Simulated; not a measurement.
**What a change does: single-point calculation on YGa$_{2}$Ni**

System: YGa$_{2}$Ni (Cmcm, 8 atoms in the cell).
Method of run A: DFT, PBEsol, PAW, plane waves, scalar-relativistic, spin-polarised.

The structure derives from an entry of the Crystallography Open Database. Text and figures count atoms from 1; the logs count them from 0 in places.

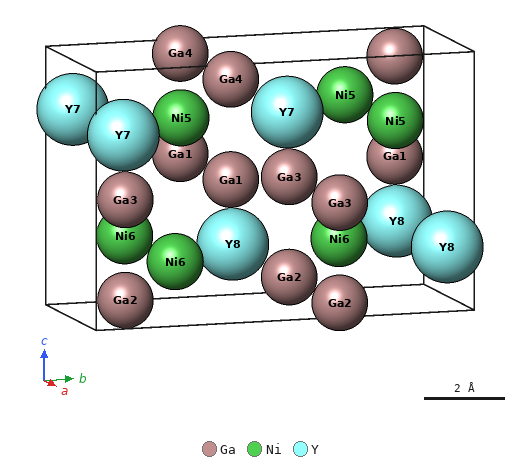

The structure as given in the input (spheres-only view of the cell 2 times as large as that of the calculation, set on its symmetry axes, seen slightly off an axis; atoms are numbered from 1 in the order of the input). An atom can appear more than once, as a periodic image.

**Input file, run A**
```yaml
crystal:
  lattice:
    - [2.0655, -5.025, 0.0]
    - [2.0655, 5.025, 0.0]
    - [0.0, 0.0, 6.62]
  atoms:
    - { symbol: Ga, position: [0.644, 0.356, 0.556] }
    - { symbol: Ga, position: [0.356, 0.644, 0.056] }
    - { symbol: Ga, position: [0.356, 0.644, 0.444] }
    - { symbol: Ga, position: [0.644, 0.356, 0.944] }
    - { symbol: Ni, position: [0.209, 0.791, 0.75], spin: 2.0 }
    - { symbol: Ni, position: [0.791, 0.209, 0.25], spin: -2.0 }
    - { symbol: "Y", position: [0.928, 0.072, 0.75] }
    - { symbol: "Y", position: [0.072, 0.928, 0.25] }
magnetization:
  spin_polarized: true
hamiltonian:
  xc: pbesol
  pseudopotentials: { kind: paw }
basis:
  ecutwfc: 420
kpoints:
  mp_grid: { grid: [6, 6, 3] }
scf:
  occupations: { method: gaussian, width: 0.1 }
  lower_state_search: "off"
output:
  forces: true
  stress: true
  write_density: true
  write_potential: true
  elf: true
  volumetric_format: npy
```

Launched with:
```bash
dft run input.yaml --threads 2 --pin off --max-ram 5120MiB --backend cpu --events-out ev --progress --plain --runs-dir out
```

Hardware: 2 threads of Arm Neoverse V2, 24 GiB of memory available, shared host.

**Output, shortened to warnings, some set-up lines, iterations and results (run A)**
```
WARN: the starting moments were not kept: the SCF closed with an absolute magnetisation of 2.2e-6 μB, where they sum to 4 μB in size (2 sites). That is at most 0.1 of that sum. Measured as dr2_m measures the in/out step, that magnetisation stands 2.6e-12 eV from none, at or under the dr2_threshold of 1.0e-7 eV: it is no larger than a step whose dr2_m would equal this threshold. The system may …
Basis set: ecut = 420 eV, 2681 PW (Γ), exchange–correlation on 80×80×90 points (8 copies of the dense FFT grid, shifted against one another)
Symmetry: 4 space group operations
k-points: 26 of 108 (time reversal used)
Initial density: superposition of atomic densities (chi_scale 0.1, normalization cell, long waves kept (reshape's long-wave potential 0.00 eV rms))
[...]
SCF iter   1: F=—  HF=-34178.751926 eV  |F-HF|=—  |Δ(HF+E_count)|=         —  Δρ=8.09e-2 (↑8.09e-2 ↓8.09e-2)  dr2=4.32e0  dr2_m=7.60e0  M=0.000 μB ∫|m|=1.431 μB  β_m=0.30  …
SCF iter   2: F=—  HF=-34177.993200 eV  |F-HF|=—  |Δ(HF+E_count)|=   7.59e-1  Δρ=7.61e-2 (↑7.61e-2 ↓7.61e-2)  dr2=1.79e0  dr2_m=6.99e0  M=-0.000 μB ∫|m|=1.619 μB  β_m=0.30  …
SCF iter   3: F=—  HF=-34178.050714 eV  |F-HF|=—  |Δ(HF+E_count)|=   5.75e-2  Δρ=6.57e-2 (↑6.57e-2 ↓6.57e-2)  dr2=1.99e0  dr2_m=5.04e0  M=0.000 μB ∫|m|=1.206 μB  β_m=0.30  …
SCF iter   4: F=—  HF=-34178.207731 eV  |F-HF|=—  |Δ(HF+E_count)|=   1.57e-1  Δρ=4.57e-2 (↑4.57e-2 ↓4.57e-2)  dr2=6.19e-1  dr2_m=2.39e0  M=-0.000 μB ∫|m|=1.248 μB  β_m=0.49  …
SCF iter   5: F=—  HF=-34178.786782 eV  |F-HF|=—  |Δ(HF+E_count)|=   5.79e-1  Δρ=4.93e-2 (↑4.93e-2 ↓4.93e-2)  dr2=5.10e0  dr2_m=1.66e0  M=0.000 μB ∫|m|=0.666 μB  β_m=0.61  …
[... 7 lines ...]
SCF iter  13: F=—  HF=-34178.507245 eV  |F-HF|=—  |Δ(HF+E_count)|=   5.88e-5  Δρ=1.57e-5 (↑5.66e-6 ↓1.57e-5)  dr2=4.30e-7  dr2_m=7.95e-8  M=-0.000 μB ∫|m|=0.000 μB  β_m=0.91  …
SCF iter  14: F=-34178.507245 eV  HF=-34178.507245 eV  |F-HF|=5.66e-8  |Δ(HF+E_count)|=   8.81e-8  Δρ=3.83e-6 (↑3.83e-6 ↓3.64e-6)  dr2=6.89e-8  dr2_m=2.23e-9  M=-0.000 μB …
SCF iter  15: F=-34178.507245 eV  HF=-34178.507245 eV  |F-HF|=1.24e-8  |Δ(HF+E_count)|=   5.60e-9  Δρ=1.58e-6 (↑1.58e-6 ↓1.50e-6)  dr2=1.13e-8  dr2_m=6.69e-11  M=-0.000 μB …
SCF iter  16: F=-34178.507245 eV  HF=-34178.507245 eV  |F-HF|=9.66e-9  |Δ(HF+E_count)|=  1.89e-10  Δρ=1.39e-6 (↑1.39e-6 ↓1.38e-6)  dr2=8.08e-9  dr2_m=5.20e-12  M=0.000 μB …
SCF 1 converged in 16 iterations: F = -34178.507245 eV  dr2 = 8.08e-9
SCF converged after 16 iterations
an eigenvalue changed by more than its tolerance at an iteration that met the thresholds in force, so the SCF went on 1 time: the last check found none over its tolerance
Magnetization: 0.0000 μB (55.0000 up, 55.0000 down)
Absolute magnetization: 0.0000 μB (∫|ρ↑−ρ↓|, with the PAW one-centre terms)
Spin contamination: 0.0000 ħ² per cell (⟨S²⟩ above its minimum at these occupations)
Per-site moments (μB) at R_I (Å): [(-5.771607075192108e-9, 1.034224335329389), (1.1043046343697652e-8, 1.034224335329389), (1.1043046458925189e-8, 1.0342243353293887), (-5.771607125746018e-9, 1.034224335329389), (-6.526272614668309e-7, 1.0342243353293887), (5.436228609119729e-7, 1.034224335329389), …
Free energy (F): -34178.507245 eV
Harris-Foulkes:  -34178.507245 eV  (|F-HF|=9.66e-9)
Internal energy: -34178.487871 eV  (E = F + TS)
E sigma→0 (E₀):  -34178.497558 eV
Entropy (-TS):   -0.019374 eV (-2.422 meV/atom)
Fermi energy:    12.680399 eV
--- Per-component energies (eV) ---
  E_band       = -898.896670
  E_kinetic    = 1648.055127
  E_local      = -17379.245669  (includes V_loc(G=0)·N_el)
  E_nonlocal   = 3073.510200
  E_hartree    = 7704.811535
  E_xc         = -792.791411
  E_vxc        = -855.636276  (∫ρ·V_xc dr)
  E_paw        = -16530.707250  (= ΣΔE_a)
  E_vpaw       = -2795.212330  (= ΣTr[D̂ρ^β])
  E_aug_tail   = 0.000421  (compensation charges beyond the density's cutoff)
  E_ewald      = -11906.264857
  E_core_change = 4.144035  (= ΣΔE_core)
  E_smearing   = -0.019374  (= −TS)
  E_closure    = 0.000000  (closes the sum)
  Σ components = -34178.507245   (vs F -34178.507245, Δ=0.00e0)
--- Forces (eV/Å), atoms counted from 1 ---
  atom   1  Ga     0.00000000    -0.04025063    -0.18723799
  atom   2  Ga     0.00000000     0.04025153    -0.18723903
  atom   3  Ga     0.00000000     0.04025153     0.18723903
  atom   4  Ga     0.00000000    -0.04025063     0.18723799
  atom   5  Ni    -0.00000000    -0.13180881     0.00000000
  atom   6  Ni     0.00000000     0.13180641     0.00000000
  atom   7  Y      0.00000000     0.07853794     0.00000000
  atom   8  Y     -0.00000000    -0.07853647     0.00000000
  max |Σ_I F_I| component: 8.78e-7 eV/Å
--- Stress (GPa, compression-positive) ---
       -3.886750      -0.000000       0.000000
       -0.000000      -2.063538       0.000000
        0.000000       0.000000      -3.287817
  P = ⅓ Tr σ = -3.0794 GPa (-30.794 kbar)
```

The input of run B differs as follows (lines with − go, lines with + come):
```diff
-    - { symbol: Ni, position: [0.791, 0.209, 0.25], spin: -2.0 }
+    - { symbol: Ni, position: [0.791, 0.209, 0.25], spin: 2.0 }
```

Predict how the results change.

The energy is the same within 0.01 meV per atom. The number of SCF iterations is the same. On the same kind of shared host run B took about 0.57 times as long.

**Output, shortened to warnings, some set-up lines, iterations and results (run B)**
```
WARN: the starting moments were not kept: the SCF closed with an absolute magnetisation of 1.6e-5 μB, where they sum to 4 μB in size (2 sites). That is at most 0.1 of that sum. Measured as dr2_m measures the in/out step, that magnetisation stands 1.1e-11 eV from none, at or under the dr2_threshold of 1.0e-7 eV: it is no larger than a step whose dr2_m would equal this threshold. The system may …
Basis set: ecut = 420 eV, 2681 PW (Γ), exchange–correlation on 80×80×90 points (8 copies of the dense FFT grid, shifted against one another)
Symmetry: 8 space group operations
k-points: 26 of 108
Initial density: superposition of atomic densities (chi_scale 0.1, normalization cell, long waves kept (reshape's long-wave potential 0.00 eV rms))
[...]
SCF iter   1: F=—  HF=-34178.698367 eV  |F-HF|=—  |Δ(HF+E_count)|=         —  Δρ=9.06e-2 (↑7.72e-2 ↓9.06e-2)  dr2=4.50e0  dr2_m=8.26e0  M=0.543 μB ∫|m|=1.441 μB  β_m=0.30  …
SCF iter   2: F=—  HF=-34177.933233 eV  |F-HF|=—  |Δ(HF+E_count)|=   7.65e-1  Δρ=8.32e-2 (↑8.32e-2 ↓7.50e-2)  dr2=1.79e0  dr2_m=7.59e0  M=0.607 μB ∫|m|=1.658 μB  β_m=0.30  …
SCF iter   3: F=—  HF=-34178.058960 eV  |F-HF|=—  |Δ(HF+E_count)|=   1.26e-1  Δρ=8.24e-2 (↑4.89e-2 ↓8.24e-2)  dr2=2.25e0  dr2_m=5.35e0  M=0.371 μB ∫|m|=1.219 μB  β_m=0.30  …
SCF iter   4: F=—  HF=-34177.786311 eV  |F-HF|=—  |Δ(HF+E_count)|=   2.73e-1  Δρ=6.23e-2 (↑6.01e-2 ↓6.23e-2)  dr2=1.46e-1  dr2_m=4.69e0  M=0.441 μB ∫|m|=1.453 μB  β_m=0.30  …
SCF iter   5: F=—  HF=-34178.011137 eV  |F-HF|=—  |Δ(HF+E_count)|=   2.25e-1  Δρ=4.90e-2 (↑4.90e-2 ↓4.56e-2)  dr2=1.89e-2  dr2_m=2.82e0  M=0.359 μB ∫|m|=1.273 μB  β_m=0.30  …
[... 7 lines ...]
SCF iter  13: F=—  HF=-34178.507244 eV  |F-HF|=—  |Δ(HF+E_count)|=   3.85e-7  Δρ=2.58e-5 (↑2.58e-5 ↓1.09e-5)  dr2=4.04e-7  dr2_m=3.14e-7  M=-0.001 μB ∫|m|=0.001 μB  β_m=0.92  …
SCF iter  14: F=—  HF=-34178.507245 eV  |F-HF|=—  |Δ(HF+E_count)|=   5.79e-7  Δρ=1.23e-5 (↑5.99e-6 ↓1.23e-5)  dr2=3.38e-7  dr2_m=2.46e-8  M=-0.000 μB ∫|m|=0.001 μB  β_m=0.96  …
SCF iter  15: F=-34178.507245 eV  HF=-34178.507245 eV  |F-HF|=1.16e-10  |Δ(HF+E_count)|=   3.98e-8  Δρ=8.44e-7 (↑8.44e-7 ↓7.06e-7)  dr2=1.31e-9  dr2_m=3.50e-10  M=-0.000 μB …
SCF iter  16: F=-34178.507245 eV  HF=-34178.507245 eV  |F-HF|=1.02e-10  |Δ(HF+E_count)|=   1.63e-9  Δρ=2.96e-7 (↑2.23e-7 ↓2.96e-7)  dr2=2.05e-10  dr2_m=2.82e-11  M=-0.000 μB …
SCF 1 converged in 16 iterations: F = -34178.507245 eV  dr2 = 2.05e-10
SCF converged after 16 iterations
Magnetization: -0.0000 μB (55.0000 up, 55.0000 down)
Absolute magnetization: 0.0000 μB (∫|ρ↑−ρ↓|, with the PAW one-centre terms)
Spin contamination: 0.0000 ħ² per cell (⟨S²⟩ above its minimum at these occupations)
Per-site moments (μB) at R_I (Å): [(1.6126947547108784e-7, 1.034224335329389), (1.6126947527353382e-7, 1.034224335329389), (1.612694752740151e-7, 1.0342243353293887), (1.6126947531644925e-7, 1.034224335329389), (7.637192512565306e-8, 1.0342243353293887), (7.637192513034174e-8, 1.034224335329389), …
Free energy (F): -34178.507245 eV
Harris-Foulkes:  -34178.507245 eV  (|F-HF|=1.02e-10)
Internal energy: -34178.487871 eV  (E = F + TS)
E sigma→0 (E₀):  -34178.497558 eV
Entropy (-TS):   -0.019374 eV (-2.422 meV/atom)
Fermi energy:    12.680395 eV
--- Per-component energies (eV) ---
  E_band       = -898.896375
  E_kinetic    = 1648.055086
  E_local      = -17379.254668  (includes V_loc(G=0)·N_el)
  E_nonlocal   = 3073.512717
  E_hartree    = 7704.819089
  E_xc         = -792.791184
  E_vxc        = -855.635984  (∫ρ·V_xc dr)
  E_paw        = -16530.708510  (= ΣΔE_a)
  E_vpaw       = -2795.213245  (= ΣTr[D̂ρ^β])
  E_aug_tail   = 0.000421  (compensation charges beyond the density's cutoff)
  E_ewald      = -11906.264857
  E_core_change = 4.144035  (= ΣΔE_core)
  E_smearing   = -0.019374  (= −TS)
  E_closure    = -0.000000  (closes the sum)
  Σ components = -34178.507245   (vs F -34178.507245, Δ=0.00e0)
--- Forces (eV/Å), atoms counted from 1 ---
  atom   1  Ga     0.00000000    -0.04025330    -0.18723584
  atom   2  Ga    -0.00000000     0.04025330    -0.18723584
  atom   3  Ga    -0.00000000     0.04025330     0.18723584
  atom   4  Ga     0.00000000    -0.04025330     0.18723584
  atom   5  Ni    -0.00000000    -0.13180650     0.00000000
  atom   6  Ni     0.00000000     0.13180650     0.00000000
  atom   7  Y      0.00000000     0.07853359     0.00000000
  atom   8  Y     -0.00000000    -0.07853359     0.00000000
  max |Σ_I F_I| component: 4.16e-17 eV/Å
--- Stress (GPa, compression-positive) ---
       -3.886647       0.000000       0.000000
        0.000000      -2.063461      -0.000000
        0.000000      -0.000000      -3.287713
  P = ⅓ Tr σ = -3.0793 GPa (-30.793 kbar)
```

**The two runs side by side**

```csv
quantity,run A,run B
outcome,converged,converged
free energy per atom (eV),−4272.3134,−4272.3134
"energy per atom, smearing taken to zero (eV)",−4272.3122,−4272.3122
net moment of the cell (μB),0.00,0.00
absolute moment of the cell (μB),0.00,0.00
pressure (GPa),−3.08,−3.08
largest force (eV/Å),0.192,0.192
SCF iterations,16,16
irreducible k-points,26,26
plane waves at Γ,2681,2681
wall time (shared host),57 s,33 s
```

For both runs: Warnings: some starting moments were not kept.
